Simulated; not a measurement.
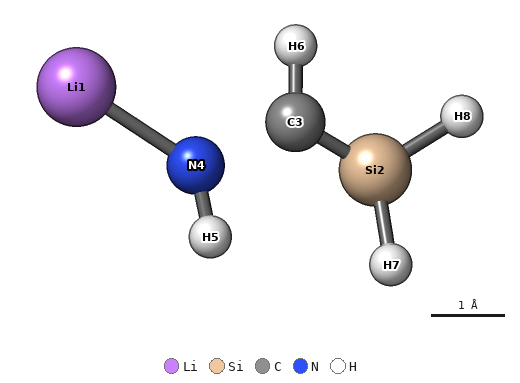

**Figure 1.** The input geometry (ball-and-stick view, seen at a tilt; atoms are numbered from 1 in the order of the input). Sticks mark near contacts. Bond lengths as drawn: C–H 1.09 Å, C–Si 1.38 Å, H–N 1.02 Å, H–Si 1.42 Å and Li–N 1.99 Å.

CH$_{4}$LiNSi: geometry relaxation

The run: geometry relaxation of CH$_{4}$LiNSi. Method and program: RKS PBE-D4/def2-SVP.

Figures and captions count atoms from 1; the log counts them from 0 in places.

### The program's output
```
Functional definition: PBE
  name "PBE"
  cite "Perdew, Burke & Ernzerhof, Phys. Rev. Lett. 77, 3865 (1996) doi:10.1103/PhysRevLett.77.3865"
  parent pbe
  parameter kappa = 0.804
  parameter beta = 0.06672455060314922
  exchange = pbe_x(kappa = kappa, mu = beta*pi^2/3)
  correlation = pbe_c(beta = beta)
894 factors; their error is unknown
mean field evaluation 1: about -10637.4736 eV, gradient 7.9e1 eV
mean field evaluation 2: about -10480.0332 eV, gradient 1.9e2 eV
mean field evaluation 4: about -10635.0904 eV, gradient 8.2e1 eV
mean field evaluation 8: about -10654.5452 eV, gradient 2.2e-1 eV
mean field evaluation 16: about -10654.4777 eV, gradient 2.2e-3 eV
mean field -10654.47773882 eV, -391.5448350373 hartree, gradient 1.8e-5 eV, S^2 0.000000; 0 other end points of the search recorded, 0 dependent functions left out
the calculation of the forces begins
reference -10654.47780895 eV, -391.5448376144 hartree; 17, 17 occupied and 58, 58 virtual orbitals, 894 factors
relax step   1: F+E_penalty+E_count = -10654.64223257 eV  Δ(F+E_penalty+E_count) = +0.000e0 eV  max|allowed force component| = 2.639e1 eV/Å  Δτ_max = 0.0000 Å  (33 SCF iters, accepted)
these checks for a lower state are left out or cut short: starts, cluster_reference, orbital_swaps, neighbouring_geometries, increment
894 factors; their error is unknown
mean field -10659.01106948 eV, -391.7114318662 hartree, gradient 1.6e-5 eV, S^2 0.000000; 0 other end points of the search recorded, 0 dependent functions left out
[... from here on the field's lines of each further geometry are left out, up to the last ...]
relax step   2: F+E_penalty+E_count = -10659.17574514 eV  Δ(F+E_penalty+E_count) = -4.534e0 eV  max|allowed force component| = 1.113e1 eV/Å  Δτ_max = 0.1948 Å  (37 SCF iters, accepted)
relax step   3: F+E_penalty+E_count = -10659.92243762 eV  Δ(F+E_penalty+E_count) = -7.467e-1 eV  max|allowed force component| = 8.332e0 eV/Å  Δτ_max = 0.1978 Å  (37 SCF iters, accepted)
relax step   4: F+E_penalty+E_count = -10660.65533508 eV  Δ(F+E_penalty+E_count) = -7.329e-1 eV  max|allowed force component| = 2.425e0 eV/Å  Δτ_max = 0.2000 Å  (39 SCF iters, accepted)
relax step   5: F+E_penalty+E_count = -10660.87549428 eV  Δ(F+E_penalty+E_count) = -2.202e-1 eV  max|allowed force component| = 7.384e-1 eV/Å  Δτ_max = 0.1922 Å  (37 SCF iters, accepted)
relax step   6: F+E_penalty+E_count = -10660.89979877 eV  Δ(F+E_penalty+E_count) = -2.430e-2 eV  max|allowed force component| = 6.878e-1 eV/Å  Δτ_max = 0.1815 Å  (31 SCF iters, accepted)
relax step   7: F+E_penalty+E_count = -10660.92055079 eV  Δ(F+E_penalty+E_count) = -2.075e-2 eV  max|allowed force component| = 2.855e-1 eV/Å  Δτ_max = 0.0945 Å  (31 SCF iters, accepted)
relax step   8: F+E_penalty+E_count = -10660.92876289 eV  Δ(F+E_penalty+E_count) = -8.212e-3 eV  max|allowed force component| = 1.571e-1 eV/Å  Δτ_max = 0.0516 Å  (31 SCF iters, accepted)
relax step   9: F+E_penalty+E_count = -10660.93228950 eV  Δ(F+E_penalty+E_count) = -3.527e-3 eV  max|allowed force component| = 1.478e-1 eV/Å  Δτ_max = 0.0432 Å  (31 SCF iters, accepted)
relax step  10: F+E_penalty+E_count = -10660.93579111 eV  Δ(F+E_penalty+E_count) = -3.502e-3 eV  max|allowed force component| = 7.852e-2 eV/Å  Δτ_max = 0.0694 Å  (31 SCF iters, accepted)
relax step  11: F+E_penalty+E_count = -10660.93863981 eV  Δ(F+E_penalty+E_count) = -2.849e-3 eV  max|allowed force component| = 1.300e-1 eV/Å  Δτ_max = 0.0692 Å  (31 SCF iters, accepted)
relax step  12: F+E_penalty+E_count = -10660.94376016 eV  Δ(F+E_penalty+E_count) = -5.120e-3 eV  max|allowed force component| = 3.206e-1 eV/Å  Δτ_max = 0.1682 Å  (30 SCF iters, accepted)
relax step  13: F+E_penalty+E_count = -10660.95006210 eV  Δ(F+E_penalty+E_count) = -6.302e-3 eV  max|allowed force component| = 3.545e-1 eV/Å  Δτ_max = 0.0719 Å  (31 SCF iters, accepted)
relax step  14: F+E_penalty+E_count = -10660.96973735 eV  Δ(F+E_penalty+E_count) = -1.968e-2 eV  max|allowed force component| = 4.174e-1 eV/Å  Δτ_max = 0.1922 Å  (31 SCF iters, accepted)
relax step  15: F+E_penalty+E_count = -10660.97236509 eV  Δ(F+E_penalty+E_count) = -2.628e-3 eV  max|allowed force component| = 3.722e-1 eV/Å  Δτ_max = 0.1865 Å  (30 SCF iters, accepted)
relax step  16: F+E_penalty+E_count = -10660.98660027 eV  Δ(F+E_penalty+E_count) = -1.424e-2 eV  max|allowed force component| = 2.755e-1 eV/Å  Δτ_max = 0.0449 Å  (31 SCF iters, accepted)
relax step  17: F+E_penalty+E_count = -10660.99259900 eV  Δ(F+E_penalty+E_count) = -5.999e-3 eV  max|allowed force component| = 1.153e-1 eV/Å  Δτ_max = 0.0290 Å  (31 SCF iters, accepted)
relax step  18: F+E_penalty+E_count = -10660.99440844 eV  Δ(F+E_penalty+E_count) = -1.809e-3 eV  max|allowed force component| = 9.882e-2 eV/Å  Δτ_max = 0.0334 Å  (31 SCF iters, accepted)
the calculation of the forces begins
reference -10660.83724440 eV, -391.7785425569 hartree; 17, 17 occupied and 58, 58 virtual orbitals, 894 factors
relax step  19: F+E_penalty+E_count = -10660.99534384 eV  Δ(F+E_penalty+E_count) = -9.354e-4 eV  max|allowed force component| = 2.841e-2 eV/Å  Δτ_max = 0.0093 Å  (32 SCF iters, accepted)
894 factors; their error is unknown
mean field evaluation 160: about -10660.9000 eV, gradient 9.4e-1 eV
```

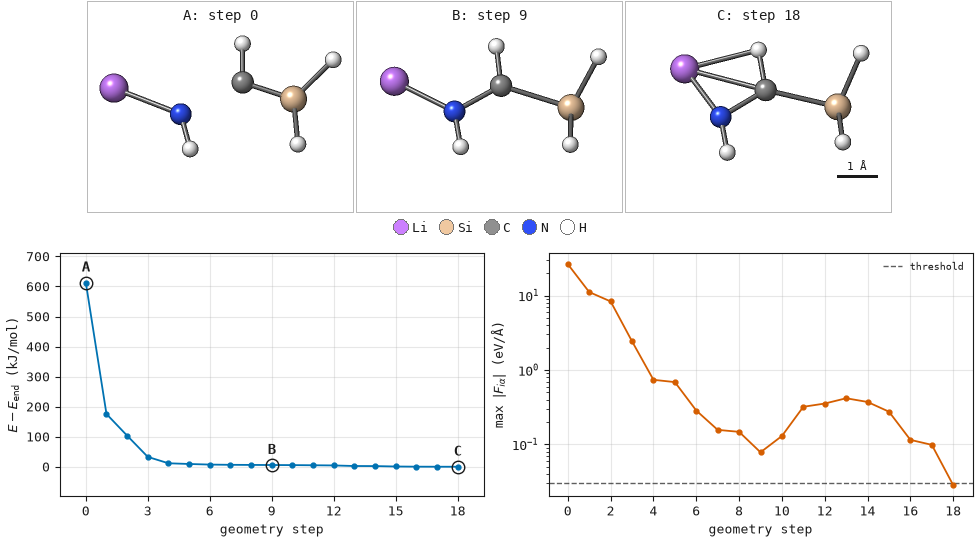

**Figure 2.** Frames of the relaxation (ball-and-stick view, seen at a tilt) above the curves, on which the letters mark them (the first geometry is step 0 here and step 1 in the log).

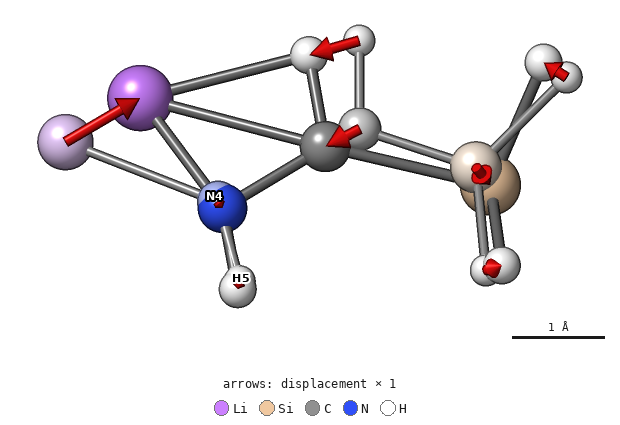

**Figure 3.** Start (faint) and end (solid) with the displacements as red arrows, at true length (ball-and-stick view, seen at a tilt). The two geometries are laid on each other by the best rigid fit. The energy falls by 613.0 kJ/mol in 18 geometry steps. The largest force component goes from 26 to 0.028 eV/Å. The largest move after the best rigid fit is that of Li1, 0.95 Å. Largest moves by element: Li 0.95 Å, H 0.58 Å, C 0.43 Å, Si 0.34 Å, N 0.09 Å. Among the contacts that change: Li1–H6 3.414 → 1.919 Å, Li1–C3 3.286 → 2.210 Å, Si2–C3 1.375 → 1.861 Å, C3–N4 1.769 → 1.335 Å. New bonds form: Li1–C3 (3.29 → 2.21 Å). Among the angles that change: Li1–N4–H5 132.4° → 157.2°, C3–Si2–H8 118.2° → 100.0°, C3–Si2–H7 116.3° → 102.1°. (Atoms are counted from 1 in the order of the input.)

```
mean field -10660.83718466 eV, -391.7785403614 hartree, gradient 2.1e-5 eV, S^2 0.000000; 1 other end points of the search recorded, 0 dependent functions left out
the calculation of the forces begins
reference -10660.83724440 eV, -391.7785425569 hartree; 17, 17 occupied and 58, 58 virtual orbitals, 894 factors
Total energy: -10660.99540358 eV, -391.7843547994 hartree
Atom 0 at    -1.235395     0.348164    -2.104802 Å, force     0.001149    -0.001858     0.001534 eV/Å
Atom 1 at     0.197986    -0.691334     1.503700 Å, force     0.009674    -0.003320    -0.008682 eV/Å
Atom 2 at    -0.161693    -0.125826    -0.232087 Å, force    -0.015652    -0.002041     0.006359 eV/Å
Atom 3 at    -0.219688     1.056342    -0.850278 Å, force     0.021029     0.020145    -0.028411 eV/Å
Atom 4 at     0.243107     1.801160    -0.314236 Å, force    -0.014824    -0.013834     0.012039 eV/Å
Atom 5 at    -0.652591    -0.967078    -0.834210 Å, force    -0.000360     0.004860     0.012946 eV/Å
Atom 6 at     1.386768     0.187995     1.887955 Å, force    -0.001692     0.003435     0.001716 eV/Å
Atom 7 at     0.803970    -2.060169     1.215548 Å, force     0.000676    -0.007386     0.002499 eV/Å
Dipole moment:    -0.720282     0.296690    -1.563423 e Å
```

### Trajectory as extended XYZ (Å, eV, eV/Å), 13 of the 19 frames kept, from step=1 to step=19
```
8
Properties=species:S:1:pos:R:3:forces:R:3 step=1 energy=-10654.64223
Li   -1.3798    1.1928   -2.5437    1.0423  -0.2234   1.5116
Si    0.3914   -0.7362    1.2379   10.0486  -3.8963  23.2738
C    -0.1438   -0.4872   -0.0041  -10.7696   8.8349 -26.3859
N    -0.2241    1.0164   -0.9333   -1.5240  -4.2321   0.2422
H     0.2566    1.7045   -0.3538    0.3074  -0.0050   0.5284
H    -0.5997   -1.3782   -0.4366   -0.4964   0.0445  -1.1718
H     1.2097    0.2868    1.7860    1.0783   1.2052   1.2777
H     0.8521   -2.0496    1.5192    0.3133  -1.7278   0.7240
8
Properties=species:S:1:pos:R:3:forces:R:3 step=3 energy=-10659.92244
Li   -1.2404    1.0155   -2.3260   -0.3085   0.1239  -0.4792
Si    0.5417   -0.6621    1.2218    1.2859  -1.1883   3.3173
C    -0.2254   -0.2610   -0.2256   -0.1470  -7.0237   1.3217
N    -0.3755    0.7969   -0.8369   -0.1339   8.3316  -3.7217
H     0.2291    1.5229   -0.3796   -0.6035   0.0640  -0.3955
H    -0.6907   -1.1395   -0.7332   -0.2000  -0.4383   0.1929
H     1.3269    0.3783    1.9738    0.0923   0.0027  -0.1222
H     0.7968   -2.1017    1.5772    0.0147   0.1280  -0.1134
8
Properties=species:S:1:pos:R:3:forces:R:3 step=4 energy=-10660.65533
Li   -1.3026    1.0956   -2.3341   -0.0781   0.0235  -0.1070
Si    0.3940   -0.6557    1.3564    0.6591  -0.4607   2.3748
C    -0.1758   -0.3222   -0.2442   -0.2153  -1.7696  -0.5451
N    -0.3528    0.8207   -0.8648    0.2591   2.4254  -1.1609
H     0.2261    1.5330   -0.3740   -0.3802   0.0680  -0.1906
H    -0.6184   -1.2067   -0.7534   -0.2253  -0.1713  -0.0169
H     1.3900    0.3842    1.9005   -0.1640  -0.3157  -0.2193
H     0.8020   -2.0996    1.5852    0.1446   0.2004  -0.1351
8
Properties=species:S:1:pos:R:3:forces:R:3 step=5 energy=-10660.87549
Li   -1.3209    1.1175   -2.3415    0.0204  -0.0550  -0.0284
Si    0.2535   -0.6484    1.4874    0.7384  -0.2739   0.7162
C    -0.1370   -0.3520   -0.2601   -0.4156   0.2466  -0.1325
N    -0.2842    0.8230   -0.9113    0.2146   0.1127   0.0258
H     0.2029    1.5590   -0.3628   -0.0803  -0.1150  -0.1652
H    -0.6435   -1.2213   -0.7439    0.0205  -0.0147  -0.2182
H     1.4100    0.3305    1.8508   -0.3547  -0.2206  -0.1222
H     0.8817   -2.0591    1.5531   -0.1433   0.3200  -0.0756
8
Properties=species:S:1:pos:R:3:forces:R:3 step=7 energy=-10660.92055
Li   -1.2182    1.0408   -2.4040    0.0110  -0.0547   0.0419
Si    0.2604   -0.6791    1.5605    0.1007  -0.0182  -0.0333
C    -0.2235   -0.3253   -0.1867   -0.0046   0.1051  -0.2855
N    -0.3205    0.8439   -0.8589    0.2038  -0.1107   0.0391
H     0.2219    1.5722   -0.3605   -0.1670  -0.0595   0.0672
H    -0.6950   -1.1866   -0.7366   -0.0555   0.1268   0.1604
H     1.3937    0.3226    1.8100   -0.0538  -0.0220   0.0120
H     0.9436   -2.0393    1.4477   -0.0346   0.0333  -0.0018
8
Properties=species:S:1:pos:R:3:forces:R:3 step=9 energy=-10660.93229
Li   -1.1988    0.9815   -2.4196   -0.0008  -0.0419   0.0161
Si    0.2766   -0.6769    1.5445    0.0016  -0.0032   0.0264
C    -0.2102   -0.3061   -0.1972   -0.0433  -0.0316   0.0017
N    -0.3125    0.8587   -0.8648    0.0519   0.1478   0.0270
H     0.1760    1.6046   -0.3389   -0.0262  -0.0915  -0.0376
H    -0.7183   -1.1604   -0.7188    0.0325   0.0217   0.0040
H     1.4206    0.2940    1.8307   -0.0070   0.0305  -0.0135
H     0.9290   -2.0461    1.4358   -0.0087  -0.0317  -0.0240
8
Properties=species:S:1:pos:R:3:forces:R:3 step=10 energy=-10660.93579
Li   -1.1914    0.9125   -2.4194    0.0170  -0.0379   0.0638
Si    0.2764   -0.6820    1.5530   -0.0766   0.0122  -0.0322
C    -0.2140   -0.2842   -0.1843    0.0143   0.0303  -0.0067
N    -0.3126    0.8805   -0.8521    0.0007   0.0328  -0.0785
H     0.1800    1.6268   -0.3383    0.0075  -0.0021   0.0566
H    -0.7125   -1.1363   -0.7152   -0.0322  -0.0391  -0.0125
H     1.4213    0.2843    1.8340    0.0472   0.0359   0.0116
H     0.9152   -2.0523    1.3938    0.0222  -0.0322  -0.0021
8
Properties=species:S:1:pos:R:3:forces:R:3 step=11 energy=-10660.93864
Li   -1.1914    0.8437   -2.4117    0.0413  -0.0311   0.1097
Si    0.2695   -0.6825    1.5543   -0.0520  -0.0080  -0.0204
C    -0.2160   -0.2631   -0.1808    0.0834   0.0624  -0.0055
N    -0.3043    0.9024   -0.8467   -0.0756  -0.0235  -0.1300
H     0.1809    1.6485   -0.3300    0.0403   0.0448   0.0778
H    -0.7081   -1.1141   -0.7186   -0.0690  -0.0700  -0.0424
H     1.4279    0.2680    1.8403    0.0296   0.0356   0.0062
H     0.9040   -2.0537    1.3648    0.0018  -0.0102   0.0046
8
Properties=species:S:1:pos:R:3:forces:R:3 step=13 energy=-10660.95006
Li   -1.2151    0.6177   -2.3411    0.1907   0.0282   0.3545
Si    0.2425   -0.6887    1.5442    0.0047  -0.0329  -0.0028
C    -0.2009   -0.2027   -0.1910    0.0927   0.1394   0.0095
N    -0.2666    0.9742   -0.8313   -0.2190  -0.1099  -0.3332
H     0.2070    1.7159   -0.3017    0.0461   0.0598   0.0599
H    -0.6953   -1.0390   -0.7585   -0.0891  -0.1237  -0.0961
H     1.4234    0.2322    1.8538   -0.0062   0.0045  -0.0012
H     0.8674   -2.0603    1.2971   -0.0200   0.0347   0.0095
8
Properties=species:S:1:pos:R:3:forces:R:3 step=15 energy=-10660.97236
Li   -1.2567    0.3150   -2.1178    0.3221   0.2796   0.3652
Si    0.1935   -0.7002    1.5079   -0.0373   0.0497  -0.0514
C    -0.1585   -0.1262   -0.2322   -0.0035   0.1271  -0.0004
N    -0.1892    1.0630   -0.8382   -0.3722  -0.2881  -0.3319
H     0.2557    1.8038   -0.2797    0.0143  -0.0555  -0.0381
H    -0.6651   -0.9467   -0.8506    0.0382  -0.0846   0.0337
H     1.3732    0.2066    1.8593    0.0207  -0.0399   0.0317
H     0.8095   -2.0662    1.2228    0.0178   0.0118  -0.0089
8
Properties=species:S:1:pos:R:3:forces:R:3 step=16 energy=-10660.98660
Li   -1.2580    0.3557   -2.1366    0.2177   0.1347   0.2755
Si    0.1936   -0.6923    1.5125    0.0353  -0.0304  -0.0155
C    -0.1657   -0.1306   -0.2274    0.0239   0.0658  -0.0326
N    -0.2135    1.0531   -0.8431   -0.1613  -0.1193  -0.2552
H     0.2551    1.7951   -0.3059   -0.0482  -0.0389  -0.0017
H    -0.6533   -0.9657   -0.8386   -0.0213  -0.0209   0.0338
H     1.3862    0.1882    1.8882   -0.0219   0.0161  -0.0064
H     0.8180   -2.0542    1.2224   -0.0242  -0.0070   0.0020
8
Properties=species:S:1:pos:R:3:forces:R:3 step=17 energy=-10660.99260
Li   -1.2388    0.3772   -2.1334    0.0294  -0.0269   0.0538
Si    0.2050   -0.6927    1.5079    0.0354   0.0155  -0.0305
C    -0.1532   -0.1332   -0.2310   -0.1153  -0.0150   0.0474
N    -0.2181    1.0460   -0.8546    0.0012   0.0807  -0.0038
H     0.2296    1.7980   -0.3142    0.0225  -0.0404  -0.0215
H    -0.6603   -0.9731   -0.8172    0.0346  -0.0131  -0.0589
H     1.3915    0.1932    1.8926   -0.0108  -0.0309  -0.0023
H     0.8069   -2.0662    1.2215    0.0030   0.0300   0.0157
8
Properties=species:S:1:pos:R:3:forces:R:3 step=19 energy=-10660.99534
Li   -1.2354    0.3482   -2.1048    0.0011  -0.0019   0.0015
Si    0.1980   -0.6913    1.5037    0.0097  -0.0033  -0.0087
C    -0.1617   -0.1258   -0.2321   -0.0157  -0.0020   0.0064
N    -0.2197    1.0563   -0.8503    0.0210   0.0201  -0.0284
H     0.2431    1.8012   -0.3142   -0.0148  -0.0138   0.0120
H    -0.6526   -0.9671   -0.8342   -0.0004   0.0049   0.0129
H     1.3868    0.1880    1.8880   -0.0017   0.0034   0.0017
H     0.8040   -2.0602    1.2155    0.0007  -0.0074   0.0025
```

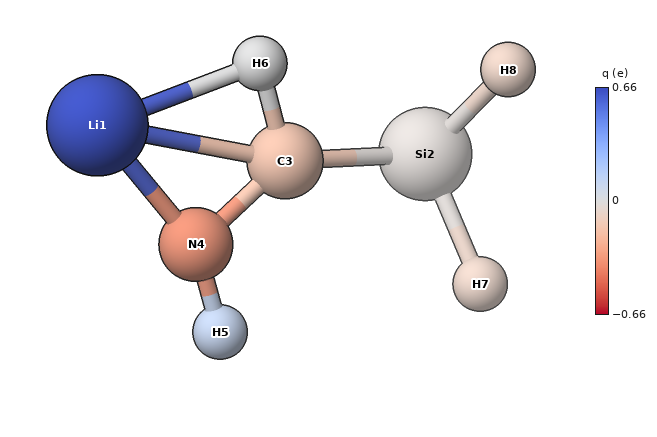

**Figure 4.** Mulliken charges, as the colour of each atom (ball-and-stick view, seen at a tilt; atoms are numbered from 1 in the order of the input). By element: Li +0.62, Si −0.02, C −0.17, N −0.36 and H −0.10 to +0.12 e.

This output came from the following input.

### The input
```yaml
crystal:
  periodic: [false, false, false]
  atoms:
    - {symbol: Li, position_ang: [-1.379794, 1.192801, -2.543694]}
    - {symbol: Si, position_ang: [0.391413, -0.736178, 1.237874]}
    - {symbol: C, position_ang: [-0.143790, -0.487189, -0.004127]}
    - {symbol: N, position_ang: [-0.224071, 1.016358, -0.933331]}
    - {symbol: H, position_ang: [0.256589, 1.704452, -0.353768]}
    - {symbol: H, position_ang: [-0.599668, -1.378172, -0.436596]}
    - {symbol: H, position_ang: [1.209691, 0.286755, 1.785988]}
    - {symbol: H, position_ang: [0.852093, -2.049572, 1.519245]}
basis:
  gaussian: {orbitals: def2-SVP}
hamiltonian: {xc: pbe, dispersion: d4}
relax: {f_tol: 0.03, max_steps: 250}
```

Command:
```bash
dft run in.yaml --threads 2 --pin off --events-out ev --progress --plain --max-ram 4352MiB
```

### Key numbers

```json
{"quantity": "outcome", "value": "converged"}
{"quantity": "total energy", "value": "−10660.9954 eV"}
{"quantity": "mean-field energy", "value": "−10660.8372 eV"}
{"quantity": "dispersion energy", "value": "−0.1582 eV"}
{"quantity": "SCF solution under orbital rotations", "value": "stable"}
{"quantity": "largest force (length of the vector) at the end", "value": "0.041 eV/Å"}
{"quantity": "dipole moment", "value": "8.39 D"}
{"quantity": "hardware", "value": "2 threads of Arm Neoverse V1, 23 GiB of memory available, shared host"}
{"quantity": "wall time", "value": "30 s (CPU time 57 s)"}
{"quantity": "peak memory", "value": "0.15 GiB"}
```
